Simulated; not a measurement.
# AlH₄ (doublet): wave-function methods side by side at distance Al1–H4 along a hydrogen transfer = 1.681 Å, cc-pVDZ

How much of the correlation energy of AlH₄ (doublet) does each wave-function method recover here?

Computed with an electronic-structure code, Gaussian basis. Level: cc-pVDZ, core rule «outside noble gas», up to 5 orbitals frozen.

To be run: UHF; CCSD(T) on ROHF; CCSD(T) on UHF; BCCD(T) on ROHF; CISD; CCSDT(Q) on ROHF; CCSDT(Q) on UHF; CCSDTQ on ROHF; CCSDTQ on UHF; CASSCF and MRCISD+Q, 3 electrons in 3 orbitals; CASSCF and NEVPT2, 3 electrons in 3 orbitals; Full CI.

8 further runs of the same task are left out: 8 for a known fault of the program.

### 1 The geometry

The geometry derives from fragments relaxed apart (PBE0/def2-TZVP) and kept rigid, so it is no stationary point. A hydrogen atom is moved between rigid fragments.

5 atoms, charge 0, spin multiplicity 2.

Atoms are counted from 1 here; the program's logs count them from 0.

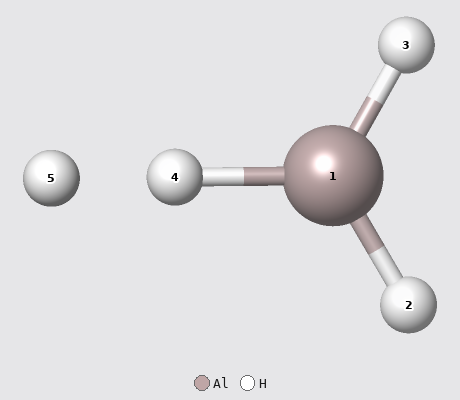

The geometry (aluminium light grey, hydrogen white); atoms are numbered from 1 in the order of the file.

In the tables R marks a restricted open-shell determinant and U an unrestricted one; 'pair' is the active space of 3 electrons in 3 orbitals; energies count from the table's Hartree-Fock row.

### 2 UHF

Contents of in.yaml:

```yaml
crystal:
  periodic: [false, false, false]
  atoms:
    - {symbol: Al, position_ang: [-0.100496, 0.000000, 0.000000]}
    - {symbol: H, position_ang: [-0.893420, 1.373384, 0.000000]}
    - {symbol: H, position_ang: [-0.893419, -1.373384, 0.000000]}
    - {symbol: H, position_ang: [1.580504, 0.000000, 0.000000]}
    - {symbol: H, position_ang: [2.896504, 0.000000, 0.000000]}
basis:
  gaussian: {orbitals: cc-pVDZ}
magnetization: {spin_polarized: true, initial_magnetization: 1}
hamiltonian: {xc: hf}
output: {orbitals: {seedname: orbitals}}
```

Run with:

```
dft run in.yaml --threads 1 --pin off --events-out ev --progress --plain --max-ram 2816MiB --backend cpu
```

The program printed:

```text
Functional definition: HF
  name "HF"
  cite "Fock, Z. Phys. 61, 126 (1930) doi:10.1007/BF01340294"
  parent pbe
  exchange = exact_x
  correlation = 0
354 factors; integrals over basis functions are off by at most 1.5e-3 eV
mean field evaluation 1: about -6641.5975 eV, gradient 7.3e0 eV
mean field evaluation 2: about -6641.6148 eV, gradient 7.4e0 eV
mean field evaluation 4: about -6642.6481 eV, gradient 1.4e0 eV
mean field evaluation 8: about -6642.7048 eV, gradient 4.2e-2 eV
mean field -6642.70482893 eV, -244.1148998760 hartree, gradient 1.0e-5 eV, S^2 0.766613; 0 other end points of the search recorded, 0 dependent functions left out
reference -6642.70482893 eV, -244.1148998760 hartree; 9, 8 occupied and 29, 30 virtual orbitals, 354 factors
Total energy: -6642.70482893 eV, -244.1148998760 hartree
```

It took 0.18 s on 1 thread of AMD EPYC 7R13, shared host.

From the report: ⟨S²⟩ of the determinant 0.767 (pure doublet: 0.75).

### 3 CCSD(T) on ROHF

in.yaml: that of step 2 with these lines changed.

```diff
@@ -10,4 +10,3 @@
   gaussian: {orbitals: cc-pVDZ}
-magnetization: {spin_polarized: true, initial_magnetization: 1}
-hamiltonian: {xc: hf}
-output: {orbitals: {seedname: orbitals}}
+magnetization: {spin_polarized: false, initial_magnetization: 1}
+correlation: {method: ccsd_t, electrons: outside_noble_gas}
```

The command is unchanged.

The program printed (excerpt; [...] marks lines left out):

```text
Functional definition: HF
  name "HF"
  cite "Fock, Z. Phys. 61, 126 (1930) doi:10.1007/BF01340294"
  parent pbe
[...]
354 factors; integrals over basis functions are off by at most 1.5e-3 eV
[...]
mean field -6642.60929320 eV, -244.1113890027 hartree, gradient 1.8e-6 eV, S^2 0.750000; 0 other end points of the search recorded, 0 dependent functions left out
5 core orbitals not correlated: weight in the atoms' cores, before any rotation towards them, 1.000 or more for the frozen orbitals, at most 0.000 for the correlated occupied ones
reference -6642.60929320 eV, -244.1113890027 hartree; 4, 3 occupied and 29, 30 virtual orbitals, 354 factors
second order -2.26353021 eV of doubles, -0.04757930 eV of singles
cycle   1  -2.82579957 eV  change   -5.1e-1 eV  update   5.7e-2
[...]
cycle  11  -3.05747890 eV  change   -7.1e-7 eV  update   3.1e-6
perturbative correction -0.04118576 eV, -0.0015135487 hartree
Total energy: -6645.70795786 eV, -244.2252628288 hartree
```

Run time: 0.71 s. Hardware: 1 thread of AMD EPYC 7R13, shared host.

From the report: correlation -3.0987 eV; T1 0.027; largest double amplitude 0.04.

### 4 CCSD(T) on UHF

in.yaml: that of step 3 with these lines changed.

```diff
@@ -10,3 +10,3 @@
   gaussian: {orbitals: cc-pVDZ}
-magnetization: {spin_polarized: false, initial_magnetization: 1}
+magnetization: {spin_polarized: true, initial_magnetization: 1}
 correlation: {method: ccsd_t, electrons: outside_noble_gas}
```

Same command.

The program printed (excerpt; [...] marks lines left out):

```text
Functional definition: HF
  name "HF"
  cite "Fock, Z. Phys. 61, 126 (1930) doi:10.1007/BF01340294"
  parent pbe
[...]
354 factors; integrals over basis functions are off by at most 1.5e-3 eV
[...]
mean field -6642.70482893 eV, -244.1148998760 hartree, gradient 2.2e-6 eV, S^2 0.766613; 1 other end points of the search recorded, 0 dependent functions left out
determinant -6642.70482893 eV, -244.1148998760 hartree, with singles and doubles -6645.66774285 eV, -244.2237849544 hartree
determinant -6639.31548932 eV, -243.9903439429 hartree, with singles and doubles -6642.90471735 eV, -244.1222456403 hartree
5 core orbitals not correlated: weight in the atoms' cores, before any rotation towards them, 1.000 or more for the frozen orbitals, at most 0.000 for the correlated occupied ones
reference -6642.70482893 eV, -244.1148998760 hartree; 4, 3 occupied and 29, 30 virtual orbitals, 354 factors
second order -2.23000552 eV of doubles, -0.00000000 eV of singles
cycle   1  -2.96304736 eV  change   -1.3e-4 eV  update   6.0e-4
[...]
cycle   7  -2.96344139 eV  change   -7.0e-6 eV  update   2.1e-6
perturbative correction -0.03985167 eV, -0.0014645220 hartree
Total energy: -6645.70812199 eV, -244.2252688602 hartree
```

Run time: 0.83 s. Hardware: 1 thread of AMD EPYC 7R13, shared host.

From the report: ⟨S²⟩ of the determinant 0.767 (pure doublet: 0.75); correlation -3.0033 eV; T1 0.015; largest double amplitude 0.04.

### 5 BCCD(T) on ROHF

in.yaml: that of step 4 with these lines changed.

```diff
@@ -10,3 +10,3 @@
   gaussian: {orbitals: cc-pVDZ}
-magnetization: {spin_polarized: true, initial_magnetization: 1}
-correlation: {method: ccsd_t, electrons: outside_noble_gas}
+magnetization: {spin_polarized: false, initial_magnetization: 1}
+correlation: {method: bccd_t, electrons: outside_noble_gas}
```

Same command.

The program printed (excerpt; [...] marks lines left out):

```text
Functional definition: HF
  name "HF"
  cite "Fock, Z. Phys. 61, 126 (1930) doi:10.1007/BF01340294"
  parent pbe
[...]
354 factors; integrals over basis functions are off by at most 1.5e-3 eV
[...]
mean field -6642.60929320 eV, -244.1113890027 hartree, gradient 1.8e-6 eV, S^2 0.750000; 0 other end points of the search recorded, 0 dependent functions left out
5 core orbitals not correlated: weight in the atoms' cores, before any rotation towards them, 1.000 or more for the frozen orbitals, at most 0.000 for the correlated occupied ones
reference -6642.60929320 eV, -244.1113890027 hartree; 4, 3 occupied and 29, 30 virtual orbitals, 354 factors
second order -2.26353021 eV of doubles, -0.04757930 eV of singles
cycle   1  -2.84128343 eV  change   -5.3e-1 eV  update   5.8e-2
[...]
cycle  11  -3.05786924 eV  change   -1.3e-6 eV  update   3.0e-6
perturbative correction -0.04142823 eV, -0.0015224594 hartree
Total energy: -6645.70859067 eV, -244.2252860841 hartree
```

Run time: 0.94 s. Hardware: 1 thread of AMD EPYC 7R13, shared host.

From the report: correlation -3.0993 eV; largest double amplitude 0.04.

### 6 CISD

in.yaml: that of step 5 with these lines changed.

```diff
@@ -11,2 +11,2 @@
 magnetization: {spin_polarized: false, initial_magnetization: 1}
-correlation: {method: bccd_t, electrons: outside_noble_gas}
+correlation: {active_space: {ras: {orbitals: [3, 1, 29], electrons: 7, max_holes: 2, max_particles: 2}, fixed_orbitals: true}}
```

The command is unchanged.

The program printed:

```text
Functional definition: HF
  name "HF"
  cite "Fock, Z. Phys. 61, 126 (1930) doi:10.1007/BF01340294"
  parent pbe
  exchange = exact_x
  correlation = 0
354 factors; integrals over basis functions are off by at most 1.5e-3 eV
mean field evaluation 1: about -6641.5686 eV, gradient 8.4e0 eV
mean field evaluation 2: about -6641.5861 eV, gradient 8.4e0 eV
mean field evaluation 4: about -6642.5555 eV, gradient 1.3e0 eV
mean field evaluation 8: about -6642.6091 eV, gradient 1.0e-1 eV
mean field -6642.60929320 eV, -244.1113890027 hartree, gradient 1.8e-6 eV, S^2 0.750000; 0 other end points of the search recorded, 0 dependent functions left out
reference -6642.60929320 eV, -244.1113890027 hartree; 9, 8 occupied and 29, 30 virtual orbitals, 354 factors
state -6645.54238498 eV, -244.2191781376 hartree
Total energy: -6645.54238498 eV, -244.2191781376 hartree
```

Run time: 0.61 s. Hardware: 1 thread of AMD EPYC 7R13, shared host.

From the report: 6,194 determinants.

### 7 CCSDT(Q) on ROHF

in.yaml: that of step 6 with these lines changed.

```diff
@@ -11,2 +11,2 @@
 magnetization: {spin_polarized: false, initial_magnetization: 1}
-correlation: {active_space: {ras: {orbitals: [3, 1, 29], electrons: 7, max_holes: 2, max_particles: 2}, fixed_orbitals: true}}
+correlation: {method: ccsdt_q, electrons: outside_noble_gas}
```

The command is unchanged.

The program printed (excerpt; [...] marks lines left out):

```text
Functional definition: HF
  name "HF"
  cite "Fock, Z. Phys. 61, 126 (1930) doi:10.1007/BF01340294"
  parent pbe
[...]
681 factors; integrals over basis functions are off by at most 2.2e-7 eV
[...]
mean field -6642.60934024 eV, -244.1113907315 hartree, gradient 1.7e-6 eV, S^2 0.750000; 0 other end points of the search recorded, 0 dependent functions left out
5 core orbitals not correlated: weight in the atoms' cores, before any rotation towards them, 1.000 or more for the frozen orbitals, at most 0.000 for the correlated occupied ones
reference -6642.60934024 eV, -244.1113907315 hartree; 4, 3 occupied and 29, 30 virtual orbitals, 681 factors
second order -2.26358208 eV of doubles, -0.04757947 eV of singles
cycle   1  -2.82580933 eV  change   -5.1e-1 eV  update   6.0e-2
[...]
cycle  16  -3.11324813 eV  change   -1.8e-8 eV  update   2.5e-7
perturbative correction -0.00108362 eV, -0.0000398221 hartree
Total energy: -6645.72367198 eV, -244.2258403121 hartree
```

Run time: 4.9 s. Hardware: 1 thread of AMD EPYC 7R13, shared host.

From the report: correlation -3.1143 eV; T1 0.028; largest double amplitude 0.04.

### 8 CCSDT(Q) on UHF

in.yaml: that of step 7 with these lines changed.

```diff
@@ -10,3 +10,3 @@
   gaussian: {orbitals: cc-pVDZ}
-magnetization: {spin_polarized: false, initial_magnetization: 1}
+magnetization: {spin_polarized: true, initial_magnetization: 1}
 correlation: {method: ccsdt_q, electrons: outside_noble_gas}
```

The command is unchanged.

The program printed (excerpt; [...] marks lines left out):

```text
Functional definition: HF
  name "HF"
  cite "Fock, Z. Phys. 61, 126 (1930) doi:10.1007/BF01340294"
  parent pbe
[...]
681 factors; integrals over basis functions are off by at most 2.2e-7 eV
[...]
mean field -6642.70487649 eV, -244.1149016240 hartree, gradient 2.2e-6 eV, S^2 0.766613; 1 other end points of the search recorded, 0 dependent functions left out
determinant -6642.70487649 eV, -244.1149016240 hartree, with singles and doubles -6645.66779147 eV, -244.2237867410 hartree
determinant -6639.31553855 eV, -243.9903457520 hartree, with singles and doubles -6642.90476373 eV, -244.1222473444 hartree
5 core orbitals not correlated: weight in the atoms' cores, before any rotation towards them, 1.000 or more for the frozen orbitals, at most 0.000 for the correlated occupied ones
reference -6642.70487649 eV, -244.1149016240 hartree; 4, 3 occupied and 29, 30 virtual orbitals, 681 factors
second order -2.23005681 eV of doubles, -0.00000000 eV of singles
cycle   1  -2.73620630 eV  change   -5.1e-1 eV  update   5.8e-2
[...]
cycle  16  -3.01784146 eV  change    1.1e-7 eV  update   2.4e-7
perturbative correction -0.00104575 eV, -0.0000384305 hartree
Total energy: -6645.72376370 eV, -244.2258436827 hartree
```

It took 4.6 s on 1 thread of AMD EPYC 7R13, shared host.

From the report: ⟨S²⟩ of the determinant 0.767 (pure doublet: 0.75); correlation -3.0189 eV; T1 0.016; largest double amplitude 0.04.

[end of part 1 of 2]
